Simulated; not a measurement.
# Charge state +4 of Si_i (6-fold void) in Si3N4 (P6_3/m), part 2 of 2

Wanted: the geometry of Si_i (6-fold void) at charge +4 in Si3N4 (P6_3/m), and the states that it brings. We take a cell of 126 host atoms with 1 Si put in.

Plane-wave PAW DFT, PBEsol; relaxation and single points of a defect supercell at fixed charge in a uniform background.

So far: The starting structure; Relaxation, PBEsol.

## (2) Relaxation, PBEsol (continued)

Level of this step: plane-wave PAW DFT, PBEsol; relaxation of all atoms of a defect supercell at fixed charge in a uniform background; PAW set soft_1.

Step by step:

```
step  energy less that of the first step (eV)  largest force component (eV/Å)
   1                                   0.0000                          4.2690
   2                                  -3.1796                          2.6406
   3                                  -4.9225                          0.2660
   4                                  -4.9626                          0.2236
   5                                  -5.0467                          0.2921
   6                                  -5.0036                          0.5834
   7                                  -5.1149                          0.1988
   8                                  -5.1505                          0.2168
   9                                  -5.1580                          0.4406
  10                                  -5.1824                          0.2612
  11                                  -5.1903                          0.1792
  12                                  -5.1984                          0.0400
  13                                  -5.1988                          0.0195
```

Relaxation step 6 was tried and not accepted.

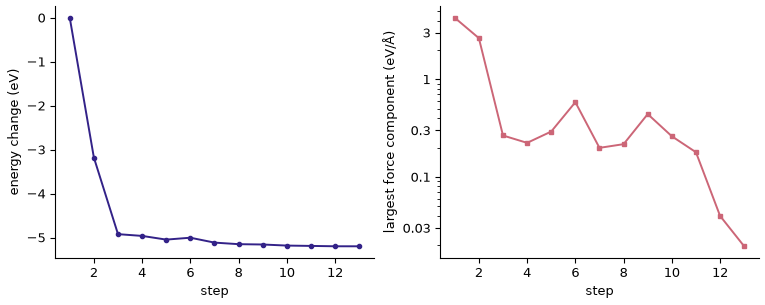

Energy and largest force along the relaxation.

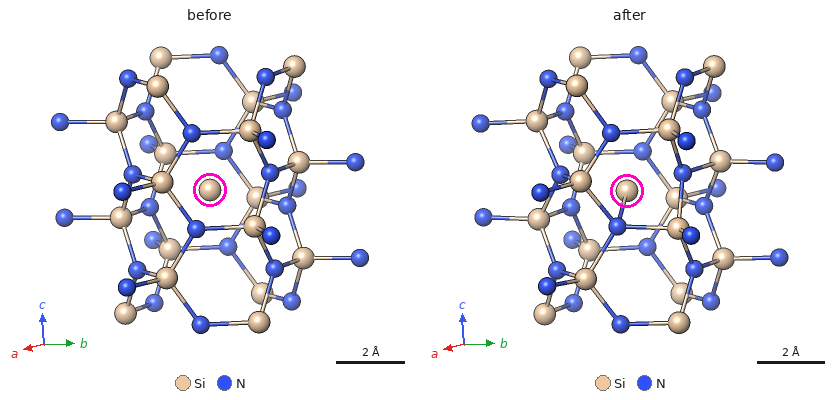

Before and after: the atoms that start within 5 Å of the centre. Si127, which moves most, is ringed if it is among them.

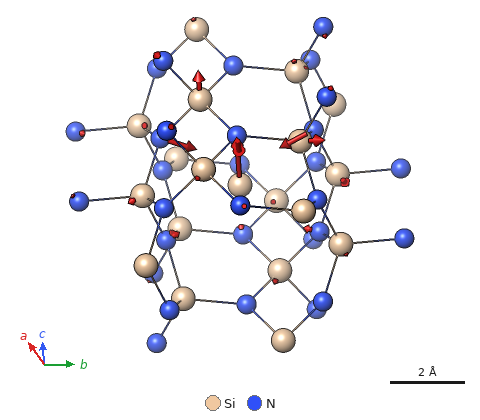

Displacements in the relaxation from the typed sites near the centre, exaggerated, the mean shift taken out; the longest in the cell stands for 0.38 Å.

The atoms that moved most (Å, from the sites as typed, ahead of the random displacement, the mean shift of all atoms taken out):

```csv
atom,dx,dy,dz,length
Si127,0.219,0.311,0.052,0.384
N121,0.123,-0.227,-0.027,0.259
N112,-0.242,0.055,-0.025,0.249
N76,-0.134,-0.173,0.041,0.223
Si88,0.094,0.133,0.063,0.175
Si52,-0.086,0.113,-0.054,0.151
Si102,-0.093,-0.048,0.018,0.106
N84,0.077,-0.017,-0.001,0.079
```

The largest force component ends at 0.0195 eV/Å, within the tolerance of 0.02 eV/Å. The energy fell by 5.20 eV, counted from the randomly displaced start.

Neighbours of Si127 at the end:

```
atom  distance (Å)
 N76         1.957
N121         2.095
N112         2.097
Si88         2.597
 N69         2.664
 N84         2.666
Si52         2.674
N117         2.827
Si43         2.833
```

Among the atoms that came to bonding distance: N76–Si127 1.96 Å (from 2.52).

## (3) Single point on the relaxed structure

The relaxed structure is kept and the sampling changed to a 2×2×2 shifted mesh. This run also reports how far each state near the gap is spread, and the spin density at the nuclei.

The sampling is now a 2×2×2 shifted mesh.

Input file qp4_M2.point/input.yaml:

```yaml
crystal:
  checkpoint: "../qp4_M2.relax.run"
  host: checkpoint
total_charge: 4
basis:
  ecutwfc: 420
  xc_grid: 2
hamiltonian:
  xc: pbesol
  pseudopotentials: { kind: paw, paw: { folder: soft_1 }, xc_functional: pbe }
kpoints:
  mp_grid: { grid: [2, 2, 2], shift: [0.5, 0.5, 0.5] }
magnetization:
  spin_polarized: true
  initial_magnetization: 2
  spin_locking: { lock_magnetization: hard }
scf:
  occupations: { method: fermi_dirac, width: 0.01 }
  max_iter: 80
output:
  forces: true
  eigenvalues: true
  charged_corrections:
    epsilon: [4.29, 4.29, 4.37]
    static_epsilon: [8.29, 8.29, 8.25]
    defect_position: [0.0, 1.0, 0.666667]
  eigenstates: { localisation: true }
  populations: true
  efg: {}
checkpoint:
  read: "../qp4_M2.relax.run"
  write: "../qp4_M2.point.run"
  compress: false
  write_wavefunctions: false
  write_every: 100000
```

On the command line:

```sh
> dft run input.yaml --threads 4 --pin off --max-ram 15073MiB --backend cpu --events-out ev --progress --plain --runs-dir out
```

Numbers of over 12 decimals in the logs are rounded to 6 here.

Log:

```text
[...]
crystal.checkpoint: the structure is that of <dir>, a `relax` run, at its step 13: its result, under pbesol at a charge of 4 e; 127 atoms read, 0 with a starting moment; crystal.structure_sha256 for this input is
[...]
Crystal: 127 atoms, lattice volume = 1318.628 Å³
Basis set: ecut = 420 eV, 25805 PW (Γ), exchange–correlation on 180×180×120 points (8 copies of the dense FFT grid, shifted against one another)
Bands: 416, of which v1, the nominal top of the filled ones, is band 288 counted from 1 (287 counted from 0)
Symmetry: 1 space group operations
[...]
k-points: 4 of 8 (time reversal used)
[...]
Stability of the state it starts from, as read at its close in the collinear treatment: not read negative (Ritz values of 1 − χ₀K, real part plus size of imaginary part, from 1.1 to 1.4, by its mixing steps under no symmetry); [...]
Starting moments: Σ|m| = 2 μB on 127 of 127 sites; this step starts from the density that it was given
[...]
iter 1 solved again at ethr=4.17e-6 eV; its pass at ethr=3.10e-3 eV (dr2=2.40e-2 eV) is discarded
SCF iter   1: F=—  HF=-61617.810336 eV  |F-HF|=—  |Δ(HF+E_count)|=         —  Δρ=9.08e-4 (↑2.03e-5 ↓9.08e-4)  dr2=2.35e-2  dr2_m=2.48e-3  M=2.000 μB ∫|m|=2.117 μB  β_m=0.30  ethr=4.17e-6  ⟨swp⟩=9.5  Hψ=26882  notcnv=0  defer=4
[...]
spin=Collinear: Kerker preconditioning applied to the charge; magnetization (m = ρ↑ − ρ↓) channel mixes plain (no charge-response kernel on spin).
SCF iter   2: F=—  HF=-61617.808833 eV  |F-HF|=—  |Δ(HF+E_count)|=   1.50e-3  Δρ=5.05e-4 (↑1.04e-4 ↓5.05e-4)  dr2=9.74e-3  dr2_m=9.33e-4  M=2.000 μB ∫|m|=2.116 μB  β_m=0.47  ethr=4.08e-6  ⟨swp⟩=1.9  Hψ=3335  notcnv=0
[...]
SCF iter  13: F=-61617.807113 eV  HF=-61617.807113 eV  |F-HF|=1.99e-8  |Δ(HF+E_count)|=   2.68e-9  Δρ=5.25e-7 (↑3.38e-7 ↓5.25e-7)  dr2=2.60e-8  dr2_m=3.97e-10  M=2.000 μB ∫|m|=2.119 μB  ethr=1.74e-11  ⟨swp⟩=10.1  Hψ=10210  notcnv=0
SCF 1 converged in 13 iterations: F = -61617.807113 eV  dr2 = 2.60e-8
[...]
SCF converged after 13 iterations
[...]
Magnetization: 2.0000 μB (289.0000 up, 287.0000 down)
Absolute magnetization: 2.1205 μB (∫|ρ↑−ρ↓|, with the PAW one-centre terms)
[...]
Per-site moments (μB) at R_I (Å): [(-0.000204264, 0.710964), (-0.00012333, 0.716085), (-0.000202622, 0.716043), [... 124 left out ...]
Free energy (F): -61617.807113 eV
[...]
Internal energy: -61617.800722 eV  (E = F + TS)
E sigma→0 (E₀):  -61617.803918 eV
Entropy (-TS):   -0.006391 eV (-0.050 meV/atom)
Fermi energy:    8.116301 (↑ 9.192979, ↓ 8.088312) eV
[...]
--- Forces (eV/Å), atoms counted from 1 ---
  atom   1  Si    -0.00668864    -0.06411643     0.00169031
  atom   2  Si    -0.01230948    -0.01460615    -0.00428876
  [... 40 atoms left out ...]
  atom  43  Si     0.01777028    -0.04179871     0.01928188
  [... 13 atoms left out ...]
  atom  57  Si    -0.06231794    -0.02784774     0.00473322
  [... 11 atoms left out ...]
  atom  69  N      0.00577548     0.01493482    -0.01013122
  [... 6 atoms left out ...]
  atom  76  N      0.01128317     0.02040835    -0.00112665
  [... 7 atoms left out ...]
  atom  84  N     -0.00442791     0.01019031    -0.01054121
  [... 8 atoms left out ...]
  atom  93  Si    -0.01363641    -0.05246625     0.00481092
  [... 18 atoms left out ...]
  atom 112  N      0.01353051     0.01841711     0.01705346
  [... 4 atoms left out ...]
  atom 117  N      0.00723297     0.00783691    -0.00095712
  [... 3 atoms left out ...]
  atom 121  N      0.00573860     0.01745245     0.01917306
  [... 5 atoms left out ...]
  atom 127  Si    -0.01195459    -0.02787989    -0.00575727
  max |Σ_I F_I| component: 2.33e-5 eV/Å
--- PAW observables at the nuclei: V_zz in 10²¹ V/m², potentials from the cell's mean, atoms counted from 1 ---
  [... 84 lines on atoms farther from the defect left out ...]
  atom  43  Si V_zz =    +3.668286   η = 0.9718   by run symmetry: allowed
            electrostatic potential = -1359.351793 V   contact ρ = 12820.860993 e/Å³   contact ρ_s (e/Å³): all electrons -0.041007, valence -0.040125
  [... 26 lines on atoms farther from the defect left out ...]
  atom  57  Si V_zz =    +2.375679   η = 0.6171   by run symmetry: allowed
[...]
atom  69  N  V_zz =    -2.230165   η = 0.1115   by run symmetry: allowed
[...]
atom  76  N  V_zz =    -1.400936   η = 0.5818   by run symmetry: allowed
[...]
atom  84  N  V_zz =    -2.157702   η = 0.2889   by run symmetry: allowed
[...]
atom  93  Si V_zz =    -2.164017   η = 0.9057   by run symmetry: allowed
[...]
atom 112  N  V_zz =    +1.456389   η = 0.8449   by run symmetry: allowed
[...]
atom 117  N  V_zz =    -2.590719   η = 0.1688   by run symmetry: allowed
[...]
atom 121  N  V_zz =    +1.200353   η = 0.8792   by run symmetry: allowed
[...]
atom 127  Si V_zz =    +4.070134   η = 0.9894   by run symmetry: allowed
[...]
F Makov-Payne    = n/a  (the rows are of the electrons' constant alone; dft place-levels tells what screens the charge)
[...]
--- Band table (eV; the first three rows and the last of 8) ---
[...]
[... further k-points left out ...]
--- Löwdin populations: 127 sites ---
  site symbol       q [e]    m [muB]
     0     Si      2.6235    -0.0014
     1     Si      2.6229    -0.0014
  [... 40 atoms left out ...]
    42     Si      2.6626    -0.0046
  [... 13 atoms left out ...]
    56     Si      2.6443    -0.0063
  [... 11 atoms left out ...]
    68      N      5.8304     0.1004
  [... 6 atoms left out ...]
    75      N      5.7827     0.0444
  [... 7 atoms left out ...]
    83      N      5.8348     0.0972
  [... 8 atoms left out ...]
    92     Si      2.6502    -0.0060
  [... 18 atoms left out ...]
   111      N      5.7752     0.0840
  [... 4 atoms left out ...]
   116      N      5.8415     0.0923
  [... 3 atoms left out ...]
   120      N      5.7789     0.0805
  [... 5 atoms left out ...]
   126     Si      3.0751     0.4433
  spilling = 0.013847 (of n_electrons = 576.000000)
```

The job ended after 8.2 min (4 threads of Arm Neoverse V2, shared host; peak memory 9.9 GiB).

Reading the cycles: dr2 is the Hartree energy of the density residual (eV), the measure of convergence; HF is the Harris–Foulkes estimate of the energy, which meets the free energy F at convergence.

Under PBEsol at a 2×2×2 shifted mesh the largest force component on this structure is 0.09 eV/Å.

States next to the filling edge at the first k-point, on the run's own zero (eigenstates.tsv). The participation number counts the atoms that a state is spread over, of 127; bands count from 0.

```
spin  band  energy (eV)  occupation  participation  largest share on  share
down   282        7.781        1.00           28.9               N21   0.08
down   283        7.818        1.00           51.1               N64   0.05
down   284        7.902        1.00           34.8              N103   0.06
down   285        7.971        1.00           32.7               N22   0.09
down   286        7.998        1.00           43.0               N21   0.09
down   287        8.095        0.33           38.2               N63   0.07
down   288        8.469        0.00            6.3             Si127   0.34
down   289       10.688        0.00            4.1             Si127   0.48
down   290       12.338        0.00           18.1             Si127   0.19
down   291       12.378        0.00           18.3             Si127   0.17
down   292       12.755        0.00           51.8              Si52   0.05
  up   283        7.774        1.00           52.5               N22   0.04
  up   284        7.853        1.00           33.9               N65   0.06
  up   285        7.910        1.00           34.6               N22   0.08
  up   286        7.920        1.00           33.0             Si127   0.12
  up   287        7.982        1.00           20.8             Si127   0.16
  up   288        8.031        1.00           52.3              N108   0.05
  up   289       10.257        0.00            3.7             Si127   0.50
  up   290       12.201        0.00           13.0             Si127   0.24
  up   291       12.272        0.00           14.5             Si127   0.20
  up   292       12.734        0.00           45.5              Si52   0.06
  up   293       12.766        0.00           57.7              Si85   0.05
```

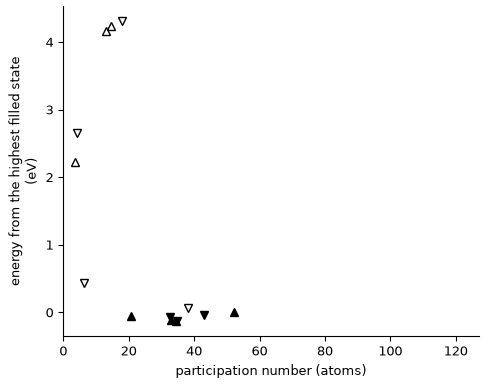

States next to the filling edge at the first k-point: energy against spread. Filled marks are occupied, open marks empty; triangles up and down are the spins.

Valence electrons by atom (Löwdin), nearest atoms first, with the excess over far atoms of the same element, which can also hold differences between inequivalent host sites (the log counts sites from 0):

```csv
atom,distance from the centre (Å),electrons,excess
Si127,0.38,3.075,0.452
N121,2.27,5.779,-0.104
N112,2.27,5.775,-0.108
N76,2.29,5.783,-0.100
N69,2.45,5.830,-0.053
N84,2.45,5.835,-0.048
N117,2.48,5.841,-0.042
Si57,2.83,2.644,0.022
```

The largest moments in the atoms' spheres: Si127 0.16, N69 0.07, N84 0.07, N117 0.07, N112 0.07, N121 0.06 μB.

Contact couplings A = (2/3) μ0 ge μB gN μN ρs / (2S h), for each element's most abundant magnetic isotope:

| atom | isotope | distance from the centre (Å) | contact spin density (e/Å³) | A (MHz) |
| --- | --- | --- | --- | --- |
| Si127 | 29Si | 0.38 | 13.3 | -874.6 |
| N121 | 14N | 2.27 | 0.215 | 5.1 |
| N112 | 14N | 2.27 | 0.201 | 4.8 |
| Si102 | 29Si | 2.86 | -0.0491 | 3.2 |
| Si57 | 29Si | 2.83 | -0.0461 | 3.0 |
| Si51 | 29Si | 3.49 | -0.0456 | 3.0 |
| Si99 | 29Si | 3.50 | -0.0449 | 3.0 |
| Si93 | 29Si | 2.84 | -0.0418 | 2.8 |
| Si43 | 29Si | 2.85 | -0.0410 | 2.7 |
| N84 | 14N | 2.45 | 0.102 | 2.5 |

## (4) Outcome

```yaml
charge: +4
total_moment: 2.00 μB, locked in the input
energy_over_the_lowest_state_of_this_charge_uncorrected: 0.03 eV
energy_gained_in_the_first_finished_relaxation_of_this_state_as_set_up: 5.20 eV, from the start as set up
largest_displacement_from_the_places_given_at_the_start: 0.38 Å
neighbours_of_si127: N 1.96, N 2.09, N 2.10, Si 2.60, N 2.66, N 2.67, Si 2.67 Å
states_at_the_filling_edge: filled in part
largest_moment_in_an_atom_s_sphere: 0.16 μB on Si127
```

In words: At charge +4 the cell relaxes by 5.20 eV from its start (a figure that depends in part on that start) in its first finished relaxation; after the last one (PBEsol) atoms stand up to 0.38 Å from the places given at the start. Another run of this charge, with another spin or start, lies 0.03 eV lower under PBEsol at a 2×2×2 shifted mesh, a margin that sampling or further relaxation can turn. The energy fell by 5.199 eV from the randomly displaced start; against the sites as typed, Si127 ends farthest off, by 0.38 Å, once the mean shift is taken out. Under PBEsol at a 2×2×2 shifted mesh, some levels at the filling edge are filled in part, under a smearing of 0.01 eV. Limits: the images are only 8.7 Å apart; PBEsol makes the gap too small and tends to spread out bound carriers.

[Logs are printed without paths, hosts, clocks, repeated set-up lines and the standing remarks that a program may print on its own settings, such as how far it seeks lower states.]

[Hosts, paths, dates, database ids (printed as entryN), source tags and the programs' standing remarks are cut or masked in the printed files.]

[A defect's name tells the site on which it was built; relaxed atoms can leave that site.]

[For some hosts the program warned that the k-mesh of the response run may be too coarse for force constants and the static dielectric constant; such warnings are not shown here.]
